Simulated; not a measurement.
**Nudged elastic band of AlHBrClF2**

AlHBrClF2, computed with RHF/def2-SVP.

Figures and captions count atoms from 1; the log counts them from 0 in places.

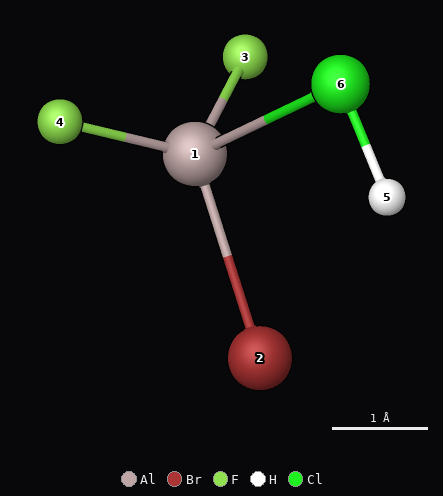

**Figure 1.** The structure as given in the input (ball-and-stick view, seen at a tilt; atoms are numbered from 1 in the order of the input). Sticks mark near contacts. Bond lengths as drawn: Al–Br 2.26 Å, Al–Cl 2.49 Å, Al–F 1.64 Å and Cl–H 1.29 Å.

## Input file
```yaml
crystal:
  periodic: [false, false, false]
  atoms:
    - {symbol: Al, position_ang: [-0.384213, -0.469646, -0.490520]}
    - {symbol: Br, position_ang: [1.593953, -1.451249, -0.020040]}
    - {symbol: F, position_ang: [-0.552123, 0.283876, -1.937705]}
    - {symbol: F, position_ang: [-1.730264, -1.040399, 0.252933]}
    - {symbol: H, position_ang: [1.115848, 1.119236, 1.276745]}
    - {symbol: Cl, position_ang: [-0.043300, 1.558184, 0.918688]}
basis:
  gaussian: {orbitals: def2-SVP}
hamiltonian: {xc: hf}
neb:
  images: 5
  climbing: true
  max_iterations: 25
  initial_path: idpp
  spring: 1.0
  final_atoms:
    - {symbol: Al, position_ang: [-0.750519, 0.079528, -0.355537]}
    - {symbol: Br, position_ang: [1.593473, -1.021670, 0.239382]}
    - {symbol: F, position_ang: [-0.523711, 0.186632, -1.977604]}
    - {symbol: F, position_ang: [-1.699506, -1.135014, 0.208668]}
    - {symbol: H, position_ang: [1.930266, 0.077614, 1.085075]}
    - {symbol: Cl, position_ang: [-0.550103, 1.812911, 0.800116]}
```

Machine: 4 threads of Arm Neoverse V1, 23 GiB of memory available, shared host.

Launched with:
```bash
dft run in.yaml --threads 4 --pin off --events-out ev --progress --plain --max-ram 9574MiB
```

## Log
```
Functional definition: HF
  name "HF"
  cite "Fock, Z. Phys. 61, 126 (1930) doi:10.1007/BF01340294"
  parent pbe
  exchange = exact_x
  correlation = 0
998 factors; integrals over basis functions are off by at most 3.3e-4 eV
mean field evaluation 1: about -94497.4832 eV, gradient 4.0e1 eV
mean field evaluation 2: about -94497.5177 eV, gradient 4.0e1 eV
mean field evaluation 4: about -94500.6205 eV, gradient 2.0e0 eV
mean field evaluation 8: about -94500.6469 eV, gradient 1.5e-1 eV
mean field -94500.64704488 eV, -3472.8347240602 hartree, gradient 2.4e-5 eV, S^2 0.000000; 0 other end points of the search recorded, 0 dependent functions left out
the calculation of the forces begins
reference -94500.64704488 eV, -3472.8347240602 hartree; 42, 42 occupied and 59, 59 virtual orbitals, 998 factors
1001 factors; integrals over basis functions are off by at most 8.0e-4 eV
mean field evaluation 16: about -94500.5896 eV, gradient 2.0e0 eV
mean field -94500.61725860 eV, -3472.8336294347 hartree, gradient 4.7e-5 eV, S^2 0.000000; 0 other end points of the search recorded, 0 dependent functions left out
[... from here on the field's lines of each further geometry are left out, up to the last ...]
WARN: NEB end point (image 0): max|allowed force component| = 3.439e-1 eV/Å (the criterion of neb.relax_end_points is 1.000e-2). That is over neb.f_tol: it is no minimum, so the barrier can be far off. Relax it first
WARN: NEB end point (image 6): max|allowed force component| = 3.297e-1 eV/Å (the criterion of neb.relax_end_points is 1.000e-2). That is over neb.f_tol: it is no minimum, so the barrier can be far off. Relax it first
NEB iter   1: max|band force component| = 2.298e0 eV/Å  barrier→ = 2.5495 eV  barrier← = 2.5197 eV  Δτ_max = 0.2000 Å  (252 SCF iters)
NEB iter   2: max|band force component| = 2.693e0 eV/Å  barrier→ = 1.3022 eV  barrier← = 1.2724 eV  Δτ_max = 0.1014 Å  (162 SCF iters)
NEB iter   3: max|band force component| = 1.413e0 eV/Å  barrier→ = 0.9705 eV  barrier← = 0.9407 eV  Δτ_max = 0.1020 Å  (161 SCF iters)
NEB iter   4: max|band force component| = 5.189e-1 eV/Å  barrier→ = 0.8188 eV  barrier← = 0.7890 eV  Δτ_max = 0.1541 Å  (163 SCF iters)
NEB iter   5: max|band force component| = 6.646e-1 eV/Å  barrier→ = 0.7910 eV  barrier← = 0.7612 eV  CI = image 3  Δτ_max = 0.0989 Å  (163 SCF iters)
NEB iter   6: max|band force component| = 3.458e-1 eV/Å  barrier→ = 0.8234 eV  barrier← = 0.7936 eV  CI = image 3  Δτ_max = 0.0406 Å  (162 SCF iters)
NEB iter   7: max|band force component| = 1.190e-1 eV/Å  barrier→ = 0.8242 eV  barrier← = 0.7944 eV  CI = image 3  Δτ_max = 0.0058 Å  (166 SCF iters)
NEB iter   8: max|band force component| = 9.950e-2 eV/Å  barrier→ = 0.8232 eV  barrier← = 0.7935 eV  CI = image 3  Δτ_max = 0.0033 Å  (140 SCF iters)
NEB iter   9: max|band force component| = 5.275e-2 eV/Å  barrier→ = 0.8230 eV  barrier← = 0.7932 eV  CI = image 3  Δτ_max = 0.0013 Å  (128 SCF iters)
the calculation of the forces begins
reference -94499.85804075 eV, -3472.8057286931 hartree; 42, 42 occupied and 59, 59 virtual orbitals, 999 factors
these checks for a lower state are left out or cut short: stability, starts, cluster_reference, orbital_swaps, neighbouring_geometries, increment
1000 factors; integrals over basis functions are off by at most 5.9e-4 eV
mean field evaluation 672: about -94500.1112 eV, gradient 3.7e-4 eV
mean field -94500.11116876 eV, -3472.8150309761 hartree, gradient 1.3e-6 eV, S^2 0.000000; 0 other end points of the search recorded, 0 dependent functions left out
the calculation of the forces begins
reference -94500.11116876 eV, -3472.8150309761 hartree; 42, 42 occupied and 59, 59 virtual orbitals, 1000 factors
NEB iter  10: max|band force component| = 2.886e-2 eV/Å  barrier→ = 0.8229 eV  barrier← = 0.7931 eV  CI = image 3  Δτ_max = 0.0000 Å  (953 SCF iters)
```

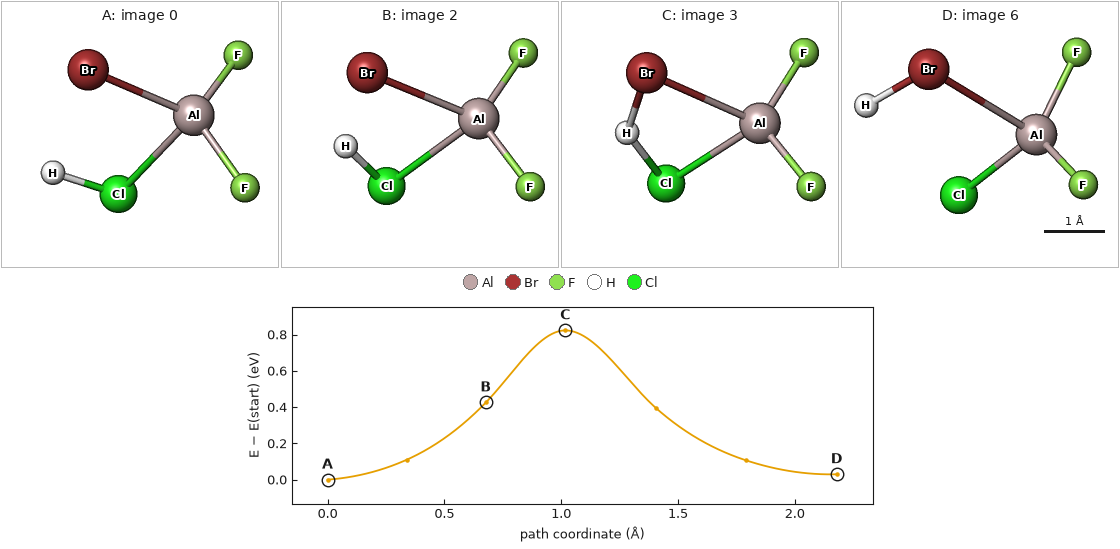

**Figure 2.** Images of the last band (counted from 0; ball-and-stick, seen at a tilt) above the energy along the path; the line is a cubic interpolation that uses the forces. The highest image is number 3, 0.823 eV above the start and 0.793 eV above the end (the climbing image); the end lies 0.030 eV above the start. The path is 2.18 Å long. The band converged in 10 iterations. The end points carry forces over 0.1 eV/Å, so they aren't fully relaxed minima and the barriers are approximate.

```
Total energy: -94499.82412501 eV, -3472.8044823128 hartree
Atom 0 at    -0.524773    -0.198345    -0.402105 Å, force    -0.023906    -0.017313    -0.023328 eV/Å
Atom 1 at     1.683034    -0.970290     0.318621 Å, force    -0.001481    -0.004645    -0.003604 eV/Å
Atom 2 at    -0.529091     0.207083    -1.989940 Å, force     0.013397     0.006208     0.012631 eV/Å
Atom 3 at    -1.719067    -1.130492     0.222694 Å, force     0.014481     0.007428     0.010611 eV/Å
Atom 4 at     1.149185     0.517262     0.930762 Å, force    -0.002999     0.005883     0.001944 eV/Å
Atom 5 at    -0.059388     1.574783     0.920069 Å, force     0.000508     0.002438     0.001747 eV/Å
Dipole moment:     0.420319     0.133162     0.306550 e Å
```

## The last band as extended XYZ (Å, eV, eV/Å)
```
6
Properties=species:S:1:pos:R:3:forces:R:3 image=0 energy=-94500.64705
Al   -0.3842   -0.4696   -0.4905   -0.0589  -0.1463  -0.1201
Br    1.5940   -1.4512   -0.0200    0.0739  -0.0863  -0.0124
F    -0.5521    0.2839   -1.9377   -0.0230   0.0219  -0.0956
F    -1.7303   -1.0404    0.2529   -0.0857  -0.0486   0.0210
H     1.1158    1.1192    1.2767   -0.2503   0.2410   0.0111
Cl   -0.0433    1.5582    0.9187    0.3439   0.0183   0.1960
6
Properties=species:S:1:pos:R:3:forces:R:3 image=1 energy=-94500.53717
Al   -0.4233   -0.4192   -0.4810    0.0710  -0.1873  -0.0750
Br    1.6137   -1.2860    0.0905   -0.0457  -0.2645  -0.1845
F    -0.5695    0.2741   -1.9608   -0.0151   0.0177   0.0180
F    -1.7527   -1.0559    0.2394   -0.0050   0.0290  -0.0006
H     1.1086    0.9080    1.1451    0.0386   0.3642   0.2409
Cl    0.0231    1.5789    0.9669   -0.0437   0.0408   0.0012
6
Properties=species:S:1:pos:R:3:forces:R:3 image=2 energy=-94500.22153
Al   -0.4595   -0.3162   -0.4382    0.2776  -0.5311  -0.1718
Br    1.6491   -1.1209    0.2093   -0.0920  -0.5158  -0.3613
F    -0.5543    0.2501   -1.9741   -0.0377   0.0830   0.0461
F    -1.7421   -1.0849    0.2344   -0.0272   0.0948   0.0265
H     1.0760    0.7123    1.0093   -0.3676   0.9084   0.3514
Cl    0.0307    1.5595    0.9593    0.2470  -0.0393   0.1091
6
Properties=species:S:1:pos:R:3:forces:R:3 image=3 energy=-94499.82412
Al   -0.5248   -0.1983   -0.4021   -0.0239  -0.0173  -0.0233
Br    1.6830   -0.9703    0.3186   -0.0015  -0.0046  -0.0036
F    -0.5291    0.2071   -1.9899    0.0134   0.0062   0.0126
F    -1.7191   -1.1305    0.2227    0.0145   0.0074   0.0106
H     1.1492    0.5173    0.9308   -0.0030   0.0059   0.0019
Cl   -0.0594    1.5748    0.9201    0.0005   0.0024   0.0017
6
Properties=species:S:1:pos:R:3:forces:R:3 image=4 energy=-94500.25063
Al   -0.6226   -0.0813   -0.3839   -0.3327   0.3827   0.0524
Br    1.7172   -0.9185    0.3683    0.0744   0.0720   0.0835
F    -0.5020    0.1600   -2.0010    0.0491  -0.0729  -0.0121
F    -1.6902   -1.1755    0.2082    0.0528  -0.0689  -0.0188
H     1.3601    0.3670    0.9534    0.6964  -0.5240   0.0578
Cl   -0.2628    1.6482    0.8551   -0.5399   0.2111  -0.1628
6
Properties=species:S:1:pos:R:3:forces:R:3 image=5 energy=-94500.54067
Al   -0.7158   -0.0099   -0.3910   -0.1072   0.0862  -0.0055
Br    1.7197   -0.9321    0.3614   -0.0015  -0.0332  -0.0209
F    -0.4951    0.1268   -2.0106   -0.0032  -0.0258  -0.0050
F    -1.6788   -1.2038    0.1905    0.0048  -0.0168  -0.0199
H     1.6289    0.2986    1.0566    0.3099  -0.0895   0.1125
Cl   -0.4589    1.7204    0.7932   -0.2027   0.0791  -0.0612
6
Properties=species:S:1:pos:R:3:forces:R:3 image=6 energy=-94500.61726
Al   -0.7416    0.0296   -0.3809   -0.1812  -0.0009  -0.0980
Br    1.6361   -0.9284    0.3187    0.2635   0.2624   0.3004
F    -0.4679    0.1040   -1.9976   -0.0162   0.0089  -0.0770
F    -1.6437   -1.2177    0.1887   -0.0641  -0.0449   0.0120
H     1.8871    0.2101    1.1419    0.0094  -0.3297  -0.1943
Cl   -0.6700    1.8024    0.7293   -0.0114   0.1042   0.0569
```

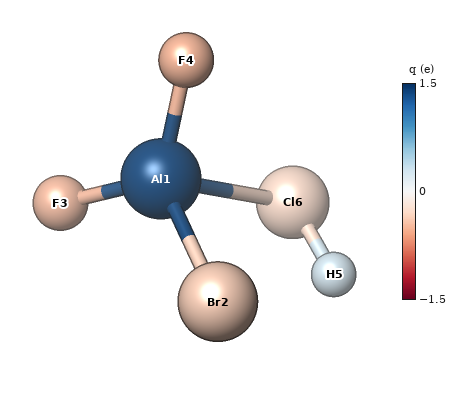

**Figure 3.** Mulliken charges, as the colour of each atom (ball-and-stick view, seen at a tilt; atoms are numbered from 1 in the order of the input). By element: Al +1.40, Br −0.35, F −0.52, H +0.32 and Cl −0.33 e.

## Summary

```tsv
quantity	value
outcome	converged
highest image above the start	0.823 eV
highest image above the end	0.793 eV
dipole moment (one image of the band)	2.58 D
wall time	57 s (CPU time 3.3 min)
peak memory	0.46 GiB
```
